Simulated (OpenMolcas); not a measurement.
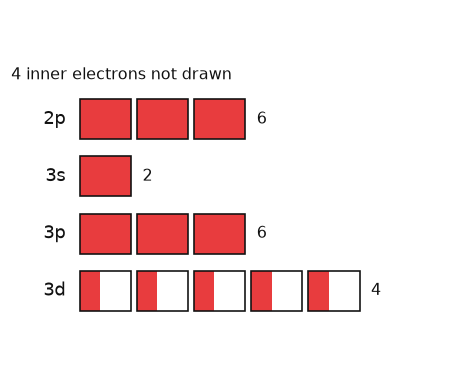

The outer shells of the leading configuration of the lowest level: a box for each of the 2l + 1 orbitals, shaded by the share of the shell that is filled, with the electron count at the right.

## Run report: Mn³⁺, multiconfigurational calculation (part 1 of 2)

- system: Mn³⁺, among 5 point charges of −2.5 e at 1.82 Å, trigonal bipyramid (D3h), axial distortion 0.88, whose field is part of the energies.
- method: state-averaged CASSCF, active space 4 electrons in the shell 3d, basis ANO-RCC-VDZP, DKH2 scalar Hamiltonian, spin-orbit coupling by RASSI with atomic mean-field integrals (OpenMolcas)

## The input
```
&GATEWAY
Coord
1

Mn 0.0 0.0 0.0
Basis=ANO-RCC-VDZP
Group=NoSym
NoMove
AngMom=0.0 0.0 0.0
AMFI
XField
5 Angstrom 0
1.820000 0.000000 0.000000 -2.500000
-0.910000 1.576166 0.000000 -2.500000
-0.910000 -1.576166 0.000000 -2.500000
0.000000 0.000000 1.601600 -2.500000
0.000000 0.000000 -1.601600 -2.500000
&SEWARD
&RASSCF
FileOrb=start.orb
Symmetry=1
Spin=5
nActEl=4 0 0
Inactive=9
Ras2=5
CIRoot=5 5 1
SDav=5
CIMx=300
Iter=120 100
PrWF=0.3
OrbListing=Nothing
MaxOrb=0
SupSym
1
10 10 11 12 13 14 23 24 25 26 27
>>> COPY $Project.JobIph JOB001
&RASSCF
FileOrb=start.orb
Symmetry=1
Spin=3
nActEl=4 0 0
Inactive=9
Ras2=5
CIRoot=45 45 1
SDav=45
CIMx=300
Iter=120 100
PrWF=0.3
OrbListing=Nothing
MaxOrb=0
SupSym
1
10 10 11 12 13 14 23 24 25 26 27
>>> COPY $Project.JobIph JOB002
&RASSCF
FileOrb=start.orb
Symmetry=1
Spin=1
nActEl=4 0 0
Inactive=9
Ras2=5
CIRoot=50 50 1
SDav=50
CIMx=300
Iter=120 100
PrWF=0.3
OrbListing=Nothing
MaxOrb=0
SupSym
1
10 10 11 12 13 14 23 24 25 26 27
>>> COPY $Project.JobIph JOB003
&RASSI
NrOfJobIphs=3 5 45 50
1 2 3 4 5
1 2 3 4 5 6 7 8 9 10 11 12 13 14 15 16 17 18 19 20 21 22 23 24 25 26 27
28 29 30 31 32 33 34 35 36 37 38 39 40 41 42 43 44 45
1 2 3 4 5 6 7 8 9 10 11 12 13 14 15 16 17 18 19 20 21 22 23 24 25 26 27
28 29 30 31 32 33 34 35 36 37 38 39 40 41 42 43 44 45 46 47 48 49 50
IphNames
JOB001
JOB002
JOB003
EJob
SpinOrbit
DIPRint=1.0
SOCoupling=1000.0
Subsets=2
Property=9
'ANGMOM' 1 'ANGMOM' 2 'ANGMOM' 3 'MLTPL  1' 1 'MLTPL  1' 2 'MLTPL  1' 3
'AMFI' 1 'AMFI' 2 'AMFI' 3
SOProperty=3
'ANGMOM' 1 'ANGMOM' 2 'ANGMOM' 3
```

The file start.orb holds starting orbitals from an earlier step. A driver script formed the levels outside the program, from RASSI's spin-orbit matrix and the active-space energies, averaged over the components of each term or state.

Run as:
```bash
OMP_NUM_THREADS=1 MOLCAS_MEM=1689 MOLCAS_PROJECT=a pymolcas a.inp > a.log  # once for each step of the input, in one work folder
```

## The program's output (extracts)
```
--- SEWARD ---
Basis set label: MN.ANO-RCC...5S4P2D1F.

      Electronic valence basis set:
      ------------------
      Associated Effective Charge  25.000000 au
      Associated Actual Charge     25.000000 au
      Nuclear Model: Point charge

      Shell  nPrim  nBasis  Cartesian Spherical Contaminant
         s      21       5        X
         p      15       4        X
         d      10       2                 X
         f       6       1                 X
                  Relativistic Douglas-Kroll-Hess integrals:
                    - DKH order of Hamiltonian: 2
                    - DKH order of Properties : 0
                  Atomic mean-field integrals
--- RASSCF ---
Wave function specifications:
      -----------------------------

      Number of closed shell electrons          18
      Number of electrons in active shells       4
      Max number of holes in RAS1 space          0
      Max nr of electrons in RAS3 space          0
      Number of inactive orbitals                9
      Number of active orbitals                  5
      Number of secondary orbitals              20
      Spin quantum number                      2.0
      State symmetry                             1
Orbital specifications:
      -----------------------

      Symmetry species                           1
                                                 a
      Frozen orbitals                            0
      Inactive orbitals                          9
      Active orbitals                            5
      RAS1 orbitals                              0
      RAS2 orbitals                              5
      RAS3 orbitals                              0
      Secondary orbitals                        20
      Deleted orbitals                           0
      Number of basis functions                 34
      Number of CSFs                             5
      Number of root(s) required                 5
      Iter CI   SX   CI       RASSCF       Energy    max ROT     max BLB   max BLB  Level Ln srch  Step   QN
          iter iter root      energy       change     param      element    value   shift minimum  type update
 Nr of preliminary CI iterations:   1
      Total energies have been shifted. Add                -1000.00 au
        1   1    6    0  -166.74724960    0.00E+00   2.17E-01*   9  22 1 -3.79E-01*  0.00   0.00    SX    NO
        2   1    6    0  -166.88494243   -1.38E-01* -9.17E-02    7  20 1  2.33E-01*  0.00   0.00    SX    NO
        3   1    6    0  -166.90006042   -1.51E-02* -6.67E-02    9  22 1 -1.17E-01*  0.00   0.00    SX    NO
        4   1    6    0  -166.90837699   -8.32E-03*  4.31E-02    7  20 1  8.38E-02*  0.00   0.00    SX    NO
        5   1    6    0  -166.91108710   -2.71E-03*  1.67E-02    9  22 1 -5.52E-02*  0.00   0.58    LS   YES
        6   1    5    0  -166.91397567   -2.89E-03* -2.12E-03   11  24 1  2.43E-03*  0.00   1.08    QN   YES
        7   1    4    0  -166.91399612   -2.05E-05* -5.69E-05    7  20 1  4.63E-04*  0.00   1.01    QN   YES
        8   1    3    0  -166.91399622   -9.54E-08*  5.30E-06    7  20 1  4.84E-05   0.00   1.12    QN   YES
        9   1    3    0  -166.91399622   -1.15E-09   1.20E-07    9  22 1 -1.18E-06   0.00   1.00    QN   YES
      Convergence after  9 iterations
       10   1    3    0  -166.91399622   -6.82E-13   1.20E-07    9  22 1 -1.82E-07   0.00   1.00    QN   YES
      Natural orbitals and occupation numbers for root  1
      sym 1:   0.000000   1.000000   1.000000   1.000000   1.000000
      Natural orbitals and occupation numbers for root  2
      sym 1:   1.000000  -0.000000   1.000000   1.000000   1.000000
      Natural orbitals and occupation numbers for root  3
      sym 1:   1.000000   1.000000   1.000000  -0.000000   1.000000
::    RASSCF root number  1 Total energy:  -1166.96809927
::    RASSCF root number  2 Total energy:  -1166.91324725
::    RASSCF root number  3 Total energy:  -1166.91324725
::    RASSCF root number  4 Total energy:  -1166.88769366
::    RASSCF root number  5 Total energy:  -1166.88769365
--- RASSCF ---
Wave function specifications:
      -----------------------------

      Number of closed shell electrons          18
      Number of electrons in active shells       4
      Max number of holes in RAS1 space          0
      Max nr of electrons in RAS3 space          0
      Number of inactive orbitals                9
      Number of active orbitals                  5
      Number of secondary orbitals              20
      Spin quantum number                      1.0
      State symmetry                             1
Orbital specifications:
      -----------------------

      Symmetry species                           1
                                                 a
      Frozen orbitals                            0
      Inactive orbitals                          9
      Active orbitals                            5
      RAS1 orbitals                              0
      RAS2 orbitals                              5
      RAS3 orbitals                              0
      Secondary orbitals                        20
      Deleted orbitals                           0
      Number of basis functions                 34
      Number of CSFs                            45
      Number of root(s) required                45
      Iter CI   SX   CI       RASSCF       Energy    max ROT     max BLB   max BLB  Level Ln srch  Step   QN
          iter iter root      energy       change     param      element    value   shift minimum  type update
 Nr of preliminary CI iterations:   1
      Total energies have been shifted. Add                -1000.00 au
        1   1    4    0  -166.75129253    0.00E+00   2.12E-02   14  27 1 -1.82E-02*  0.00   0.00    SX    NO
        2   1    6    0  -166.75223156   -9.39E-04* -1.06E-02    7  20 1 -2.47E-02*  0.00   0.00    SX    NO
        3   1    6    0  -166.75244989   -2.18E-04* -7.95E-03    9  22 1  1.45E-02*  0.00   0.00    SX    NO
        4   1    5    0  -166.75254827   -9.84E-05*  5.53E-03    8  21 1 -1.05E-02*  0.00   0.00    SX    NO
        5   1    5    0  -166.75259851   -5.02E-05* -2.25E-03    9  22 1  7.34E-03*  0.00   0.59    LS   YES
        6   1    4    0  -166.75264646   -4.80E-05* -2.12E-05    9  22 1  8.22E-05   0.00   1.01    QN   YES
        7   1    3    0  -166.75264647   -4.77E-09   1.98E-07    6  15 1  1.19E-06   0.00   1.00    QN   YES
      Convergence after  7 iterations
        8   1    3    0  -166.75264647   -2.05E-12   1.98E-07    6  15 1  1.55E-07   0.00   1.00    QN   YES
      Natural orbitals and occupation numbers for root  1
      sym 1:   0.988365   1.000000   0.023269   1.000000   0.988366
      Natural orbitals and occupation numbers for root  2
      sym 1:   0.988364   1.000000   0.023269   1.000000   0.988366
      Natural orbitals and occupation numbers for root  3
      sym 1:   0.927311   1.051256   0.042867   1.051256   0.927311
::    RASSCF root number  1 Total energy:  -1166.85493841
::    RASSCF root number  2 Total energy:  -1166.85493841
::    RASSCF root number  3 Total energy:  -1166.85046512
::    RASSCF root number  4 Total energy:  -1166.85046512
::    RASSCF root number  5 Total energy:  -1166.83886673
::    RASSCF root number  6 Total energy:  -1166.83827930
::    RASSCF root number  7 Total energy:  -1166.83827930
::    RASSCF root number  8 Total energy:  -1166.82593589
::    RASSCF root number  9 Total energy:  -1166.82593589
::    RASSCF root number 10 Total energy:  -1166.82467043
::    RASSCF root number 11 Total energy:  -1166.81419008
::    RASSCF root number 12 Total energy:  -1166.81419008
::    RASSCF root number 13 Total energy:  -1166.80852076
::    RASSCF root number 14 Total energy:  -1166.80819117
::    RASSCF root number 15 Total energy:  -1166.80819117
::    RASSCF root number 16 Total energy:  -1166.80122883
::    RASSCF root number 17 Total energy:  -1166.80122882
::    RASSCF root number 18 Total energy:  -1166.79934340
::    RASSCF root number 19 Total energy:  -1166.79934340
::    RASSCF root number 20 Total energy:  -1166.79614262
::    RASSCF root number 21 Total energy:  -1166.79614262
::    RASSCF root number 22 Total energy:  -1166.77757168
::    RASSCF root number 23 Total energy:  -1166.77757167
::    RASSCF root number 24 Total energy:  -1166.76544927
::    RASSCF root number 25 Total energy:  -1166.76544927
::    RASSCF root number 26 Total energy:  -1166.76484794
::    RASSCF root number 27 Total energy:  -1166.76484793
::    RASSCF root number 28 Total energy:  -1166.75288193
::    RASSCF root number 29 Total energy:  -1166.75288193
::    RASSCF root number 30 Total energy:  -1166.73930581
--- RASSCF ---
Wave function specifications:
      -----------------------------

      Number of closed shell electrons          18
      Number of electrons in active shells       4
      Max number of holes in RAS1 space          0
      Max nr of electrons in RAS3 space          0
      Number of inactive orbitals                9
      Number of active orbitals                  5
      Number of secondary orbitals              20
      Spin quantum number                      0.0
      State symmetry                             1
Orbital specifications:
      -----------------------

      Symmetry species                           1
                                                 a
      Frozen orbitals                            0
      Inactive orbitals                          9
      Active orbitals                            5
      RAS1 orbitals                              0
      RAS2 orbitals                              5
      RAS3 orbitals                              0
      Secondary orbitals                        20
      Deleted orbitals                           0
      Number of basis functions                 34
      Number of CSFs                            50
      Number of root(s) required                50
      Iter CI   SX   CI       RASSCF       Energy    max ROT     max BLB   max BLB  Level Ln srch  Step   QN
          iter iter root      energy       change     param      element    value   shift minimum  type update
 Nr of preliminary CI iterations:   1
      Total energies have been shifted. Add                -1000.00 au
        1   1    4    0  -166.67264921    0.00E+00  -1.02E-02   10  23 1 -8.82E-03*  0.00   0.00    SX    NO
        2   1    5    0  -166.67288530   -2.36E-04* -5.16E-03    7  20 1 -1.24E-02*  0.00   0.00    SX    NO
        3   1    5    0  -166.67293852   -5.32E-05* -3.88E-03    9  22 1  7.24E-03*  0.00   0.00    SX    NO
        4   1    5    0  -166.67296329   -2.48E-05* -2.71E-03    8  21 1 -5.29E-03*  0.00   0.00    SX    NO
        5   1    5    0  -166.67297580   -1.25E-05*  1.11E-03    8  21 1  3.71E-03*  0.00   0.59    LS   YES
        6   1    4    0  -166.67298808   -1.23E-05* -7.01E-06    9  22 1  1.31E-05   0.00   1.01    QN   YES
        7   1    3    0  -166.67298808   -3.97E-10  -3.15E-07    7  17 1  1.27E-06   0.00   1.03    QN   YES
      Convergence after  7 iterations
        8   1    3    0  -166.67298808   -1.59E-12  -3.15E-07    7  20 1 -1.88E-07   0.00   1.03    QN   YES
      Natural orbitals and occupation numbers for root  1
      sym 1:   1.000000   1.000000   0.000000   1.000000   1.000000
      Natural orbitals and occupation numbers for root  2
      sym 1:   1.000000   1.000000   0.000000   1.000000   1.000000
      Natural orbitals and occupation numbers for root  3
      sym 1:   1.067218   0.913336   0.038892   1.067218   0.913336
::    RASSCF root number  1 Total energy:  -1166.81219875
::    RASSCF root number  2 Total energy:  -1166.81219875
::    RASSCF root number  3 Total energy:  -1166.79534255
::    RASSCF root number  4 Total energy:  -1166.78967185
::    RASSCF root number  5 Total energy:  -1166.78967185
::    RASSCF root number  6 Total energy:  -1166.78293528
::    RASSCF root number  7 Total energy:  -1166.78293527
::    RASSCF root number  8 Total energy:  -1166.78174355
::    RASSCF root number  9 Total energy:  -1166.78174355
::    RASSCF root number 10 Total energy:  -1166.76940772
::    RASSCF root number 11 Total energy:  -1166.76644421
::    RASSCF root number 12 Total energy:  -1166.76644421
::    RASSCF root number 13 Total energy:  -1166.76593483
::    RASSCF root number 14 Total energy:  -1166.76593482
::    RASSCF root number 15 Total energy:  -1166.75483243
::    RASSCF root number 16 Total energy:  -1166.75483243
::    RASSCF root number 17 Total energy:  -1166.74055241
::    RASSCF root number 18 Total energy:  -1166.74055241
::    RASSCF root number 19 Total energy:  -1166.73485406
::    RASSCF root number 20 Total energy:  -1166.73485406
::    RASSCF root number 21 Total energy:  -1166.73432830
::    RASSCF root number 22 Total energy:  -1166.73432830
::    RASSCF root number 23 Total energy:  -1166.72776820
::    RASSCF root number 24 Total energy:  -1166.72776819
::    RASSCF root number 25 Total energy:  -1166.70067719
::    RASSCF root number 26 Total energy:  -1166.69422973
::    RASSCF root number 27 Total energy:  -1166.69422973
::    RASSCF root number 28 Total energy:  -1166.69356282
::    RASSCF root number 29 Total energy:  -1166.69356282
::    RASSCF root number 30 Total energy:  -1166.68992096
```

(Continued in part 2.) Outcome of the run: converged.

The OpenMolcas run behind this took 14 s of wall time on one thread of AMD EPYC 9R45 (Zen 5). The host was shared, so the time is rough.
